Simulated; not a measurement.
# Rb2CoAgF6 (Fm-3m): G0W0 against the exchange fraction of its start, part 2 of 2

Aim: G0W0 for Rb2CoAgF6 (Fm-3m) as the exact-exchange fraction of the start is raised.

G0W0 on a series of starts, plane waves, PAW. Known limits of the many-body steps: not at the basis limit; no spin polarisation; d shell near the gap, gap tends to lie low; d states lean on the start; no spin-orbit coupling; coarse k mesh.

So far. Step 5 (Start PBE with 15 % exact exchange): Against the run with 2×2×2 mesh, 664 empty bands, screening to 150 eV, PAW set soft_1 files on PBE with 10 % exact exchange, the gap moves by +0.70 eV, while the start moved by +0.57 eV.

In doubt: one-shot GW on d or f shells is unsure, so the values of those runs are not to be relied on; masses and optical values from hybrid runs of this build are listed as unsure, which bears on the screening that GW takes from such a start.

### Step 6. Start PBE with 60 % exact exchange

This step: G0W0 on PBE with a share 0.6 of exact exchange, plane waves, PAW; PAW set soft_1.

input.yaml reads:

```yaml
crystal:
  lattice:
    - [0.0, 4.3018226235, 4.3018226235]
    - [4.3018226235, 0.0, 4.3018226235]
    - [4.3018226235, 4.3018226235, 0.0]
  atoms:
    - { symbol: Rb, position: [0.25, 0.25, 0.25] }
    - { symbol: Rb, position: [0.75, 0.75, 0.75] }
    - { symbol: Co, position: [0.0, 0.0, 0.0] }
    - { symbol: Ag, position: [0.5, 0.5, 0.5] }
    - { symbol: F, position: [0.220346, 0.220346, 0.779654] }
    - { symbol: F, position: [0.220346, 0.779654, 0.779654] }
    - { symbol: F, position: [0.779654, 0.779654, 0.220346] }
    - { symbol: F, position: [0.220346, 0.779654, 0.220346] }
    - { symbol: F, position: [0.779654, 0.220346, 0.779654] }
    - { symbol: F, position: [0.779654, 0.220346, 0.220346] }
kpoints:
  mp_grid: { grid: [2, 2, 2] }
hamiltonian:
  xc: { exchange: pbe, correlation: pbe, exx: { coeff: 0.6 } }
  pseudopotentials: { kind: paw, paw: { folder: soft_1 } }
scf:
  occupations: { method: fixed }
gw:
  n_empty_bands: 664
  ecut_chi: 150.0
  qp_bands: [v3, c3]
  qp_kpoints: band_edges
  screening: { model: contour_deformation }
```

Command:

```sh
> dft run input.yaml --threads 2 --pin off --max-ram 92160MiB --backend cuda --events-out ev --progress --plain --runs-dir out --devices 1 --max-vram 13GiB
```

Numbers of over 12 decimals in the logs are rounded to 6 here.

The log of the run:

```text
GPUs: using 1 of 1 available (devices: 1).
[...]
GPU FFT provider: cuFFT
GPU libraries: cuBLAS 13.8.2, cuFFT 12.4.0, cuSOLVER 12.3.4
Crystal: 10 atoms, lattice volume = 159.216 Å³
Basis set: ecut = 420 eV, 3119 PW (Γ)
Bands: 58, of which v1, the nominal top of the filled ones, is band 48 counted from 1 (47 counted from 0)
Symmetry: 48 space group operations
[...]
k-points: 3 of 8
[...]
1    46     -0.2201   -35.4216     3.1677   -33.5690  0.8743     1.0877     1.0950  root
     1    47      0.6683   -36.1077     3.2545   -34.2883  0.8741     2.0952     2.1033  root
[...]
2    48      0.3260   -36.0421     3.0257   -34.3798  0.8729     1.6820     1.6895  root
     2    49      9.6276   -18.1233    -5.3218   -23.0706  0.8470     9.2538     9.2530  root
     2    50     10.5208   -22.0010    -5.5780   -27.2893  0.8262    10.2317    10.2312  root
     2    51     13.5397   -11.0921    -3.6850   -14.5449  0.8795    13.3077    13.3074  root
[key lines of the parts left out:]
Free energy (F): -24122.586701 eV
Fermi energy:    0.668276 eV
```

Elapsed: 49 s, on 1 × NVIDIA H100 80GB HBM3 (shared by 6 runs) with 2 threads of AMD EPYC 7R13 (Zen 3), shared host; peak memory 1.6 GiB.

Numbers from this step:

| Property | Result |
| --- | --- |
| bands summed | 712 |
| RPA ε∞ on this mesh (eigenvalues) | 1.826, 1.826, 1.826 |
| plane waves in the screening matrix | 645 |
| G0W0 gap on the mesh | 7.150 eV |
| k of the valence top | 0, 0, -0.5 |
| k of the conduction bottom | 0, -0.5, -0.5 |
| starting gap on the mesh | 8.959 eV |
| least direct G0W0 gap on the computed points | 7.564 eV |

Against the run with 2×2×2 mesh, 664 empty bands, screening to 150 eV, PAW set soft_1 files on PBE with 15 % exact exchange, the gap moves by +2.30 eV, while the start moved by +5.71 eV.

### Step 7. Start PBE with 90 % exact exchange

This step: G0W0 on PBE with a share 0.9 of exact exchange, plane waves, PAW; PAW set soft_1.

Changes to input.yaml since step 6:

```diff
@@ -19,3 +19,3 @@
 hamiltonian:
-  xc: { exchange: pbe, correlation: pbe, exx: { coeff: 0.6 } }
+  xc: { exchange: pbe, correlation: pbe, exx: { coeff: 0.9 } }
   pseudopotentials: { kind: paw, paw: { folder: soft_1 } }
```

The log of the run:

```text
GPUs: using 1 of 1 available (devices: 1).
[...]
GPU FFT provider: cuFFT
GPU libraries: cuBLAS 13.8.2, cuFFT 12.4.0, cuSOLVER 12.3.4
Crystal: 10 atoms, lattice volume = 159.216 Å³
Basis set: ecut = 420 eV, 3119 PW (Γ)
Bands: 58, of which v1, the nominal top of the filled ones, is band 48 counted from 1 (47 counted from 0)
Symmetry: 48 space group operations
[...]
k-points: 3 of 8
[...]
1    46     -2.5113   -35.6005     2.6024   -36.3648  0.9056     0.8315     0.8553  root
     1    47     -1.6712   -36.3334     2.7427   -37.0811  0.9043     1.7944     1.8191  root
[...]
2    48     -1.9185   -36.3341     2.6169   -37.1319  0.9043     1.4724     1.4962  root
     2    49     11.8220   -15.6452    -4.5034   -18.1608  0.8934     9.8446     9.8342  root
     2    50     12.8862   -20.6244    -5.0074   -23.4154  0.8724    10.6860    10.6698  root
     2    51     15.1550    -5.6888    -2.4253    -7.2920  0.9364    14.3340    14.3329  root
[key lines of the parts left out:]
Free energy (F): -24132.775708 eV
Fermi energy:    -1.671216 eV
```

Run time: 57 s. Hardware: 1 × NVIDIA H100 80GB HBM3 (shared by 6 runs) with 2 threads; peak memory 1.6 GiB.

This step gave:

* bands summed: 712
* RPA ε∞ on this mesh (eigenvalues): 1.640, 1.640, 1.640
* plane waves in the screening matrix: 645
* G0W0 gap on the mesh: 8.015 eV
* k of the valence top: 0, 0, -0.5
* k of the conduction bottom: 0, -0.5, -0.5
* starting gap on the mesh: 13.49 eV
* least direct G0W0 gap on the computed points: 8.338 eV

Against the run with 2×2×2 mesh, 664 empty bands, screening to 150 eV, PAW set soft_1 files on PBE with 60 % exact exchange, the gap moves by +0.87 eV, while the start moved by +4.53 eV.

### Step 8. Start Hartree-Fock

This step: G0W0 on Hartree-Fock, plane waves, PAW; PAW set soft_1.

Changes to input.yaml since step 7:

```diff
@@ -19,3 +19,3 @@
 hamiltonian:
-  xc: { exchange: pbe, correlation: pbe, exx: { coeff: 0.9 } }
+  xc: hf
   pseudopotentials: { kind: paw, paw: { folder: soft_1 } }
```

The log of the run:

```text
GPUs: using 1 of 1 available (devices: 1).
[...]
GPU FFT provider: cuFFT
GPU libraries: cuBLAS 13.8.2, cuFFT 12.4.0, cuSOLVER 12.3.4
Crystal: 10 atoms, lattice volume = 159.216 Å³
Basis set: ecut = 420 eV, 3119 PW (Γ)
Bands: 58, of which v1, the nominal top of the filled ones, is band 48 counted from 1 (47 counted from 0)
Symmetry: 48 space group operations
[...]
k-points: 3 of 8
[...]
1    46     -1.7952   -35.5129     2.5724   -35.4872  0.9126     0.7394     0.7514  root
     1    47     -1.0003   -36.3942     2.7392   -36.3600  0.9111     1.6914     1.7046  root
[...]
2    48     -1.2034   -36.3810     2.6443   -36.3525  0.9112     1.3999     1.4123  root
     2    49     14.0736   -14.0353    -3.9944   -14.0630  0.9085    10.1376    10.1069  root
     2    50     15.3275   -20.0885    -4.6288   -20.1058  0.8855    10.7698    10.7160  root
     2    51     16.7633    -5.6074    -2.2818    -5.6295  0.9408    14.5097    14.5036  root
[key lines of the parts left out:]
Free energy (F): -23884.140880 eV
Fermi energy:    -1.000308 eV
```

It took 51 s on 1 × NVIDIA H100 80GB HBM3 (shared by 6 runs) with 2 threads; peak memory 1.5 GiB.

Numbers from this step:

- bands summed: 712
- RPA ε∞ on this mesh (eigenvalues): 1.602, 1.602, 1.602
- plane waves in the screening matrix: 645
- G0W0 gap on the mesh: 8.402 eV
- k of the valence top: 0, 0, -0.5
- k of the conduction bottom: 0, -0.5, -0.5
- starting gap on the mesh: 14.83 eV
- least direct G0W0 gap on the computed points: 8.695 eV

Against the run with 2×2×2 mesh, 664 empty bands, screening to 150 eV, PAW set soft_1 files on PBE with 90 % exact exchange, the gap moves by +0.39 eV, while the start moved by +1.34 eV.

### Step 9. The series

All with 2×2×2 mesh, 664 empty bands, screening to 150 eV, PAW set soft_1 files. The hybrids mix exact exchange into PBE; the row at zero is PBE, and that at one is Hartree-Fock, without correlation. Times are wall times on 1 × NVIDIA H100 80GB HBM3 (shared by 6 runs) with 2 threads of AMD EPYC 7R13 (Zen 3), shared host, good to a factor of about two.

```tsv
exact-exchange fraction	starting gap (eV)	G0W0 gap (eV)	shift (eV)	mean RPA ε∞	time
0	0.94	2.58	+1.64	4.06	17 s
0.05	1.81	3.39	+1.58	3.44	37 s
0.1	2.68	4.15	+1.47	3.03	40 s
0.15	3.25	4.85	+1.60	2.74	37 s
0.6	8.96	7.15	−1.81	1.83	49 s
0.9	13.49	8.02	−5.48	1.64	57 s
1	14.83	8.40	−6.43	1.60	51 s
```

How the two edges are built up, in eV (the quasiparticle level is the starting level plus Σx plus Σc less Vxc):

```tsv
run	edge	start	Σx	Σc	Vxc	Z	QP
PBE	valence top	5.55	-42.22	8.88	-33.01	0.58	5.22
PBE	conduction bottom	6.50	-21.39	-6.73	-29.42	0.64	7.79
Hartree-Fock	valence top	-1.00	-36.39	2.74	-36.36	0.91	1.70
Hartree-Fock	conduction bottom	14.07	-14.04	-3.99	-14.06	0.91	10.11
```

For a hybrid start, Vxc holds its share of exact exchange. Where G0W0 reorders the edges (Hartree-Fock), the two states listed lie further apart at the start than the starting gap.

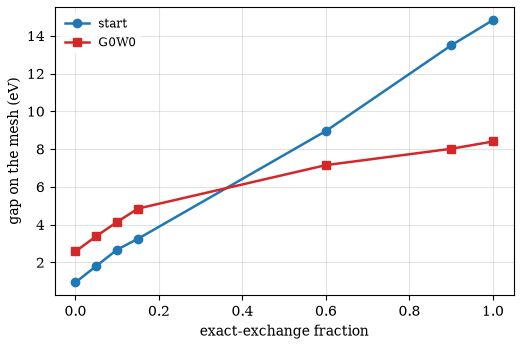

Starting and G0W0 gaps against the exact-exchange fraction.

### Step 10. Summary of results

```
PBE                          : start 0.94 eV, G0W0 2.58 eV
PBE with 5 % exact exchange  : start 1.81 eV, G0W0 3.39 eV
PBE with 10 % exact exchange : start 2.68 eV, G0W0 4.15 eV
PBE with 15 % exact exchange : start 3.25 eV, G0W0 4.85 eV
PBE with 60 % exact exchange : start 8.96 eV, G0W0 7.15 eV
PBE with 90 % exact exchange : start 13.49 eV, G0W0 8.02 eV
Hartree-Fock                 : start 14.83 eV, G0W0 8.40 eV
known limits                 : not at the basis limit; no spin polarisation; d shell near the gap, gap tends to lie low; d states lean on the start; no spin-orbit coupling; coarse k mesh
```

In words: From 0 to 1 the starting gap changes by +13.89 eV and the G0W0 gap by +5.83 eV, while the mean ε∞ goes from 4.06 to 1.60. Bands and cutoff are finite, so the gap is not at the basis limit. The miss can reach some tenths of an eV and take either sign; the mesh is an error of its own. The 2×2×2 mesh is coarse for this cell (its supercell is 12 Å along the shortest edge). The RPA ε∞ on it, from the PBE start, is 4.06; such meshes misread the long-range screening, most where the gap is narrow. The program warns that the mesh is coarse for exact exchange, which bears on the hybrid start's gap. The runs have no spin polarisation. For a closed low-spin shell that is the natural state; where a d or f shell is open it is a constraint, and the gap is then not the crystal's own. A d shell, filled or nearly so, lies near the gap. One-shot GW converges very slowly in bands there, not always from below, and on a semilocal start the gap tends to come out low; starts rich in exact exchange can overshoot instead. With d states at the gap, one-shot GW leans hard on its start. The many-body steps are scalar-relativistic: spin-orbit coupling is not in them. The program marks a band-edge row as in doubt, so the gap is less sure than its digits.

[Paths, hosts, dates, memory and timing lines, banners, echoed tables and standing remarks are left out of the program output.]

[Logs are printed without paths, hosts, clocks, repeated set-up lines and the standing remarks that a program may print on its own settings, such as how far it seeks lower states.]

[Runs of the session that timed out or met a known fault of the program may be left out.]

[Cells called generated may have been cut or substituted from an entry of the Crystallography Open Database or the Materials Project.]

[Hosts, paths, dates, database ids (printed as entryN), source tags and the programs' standing remarks are cut or masked in the printed files.]
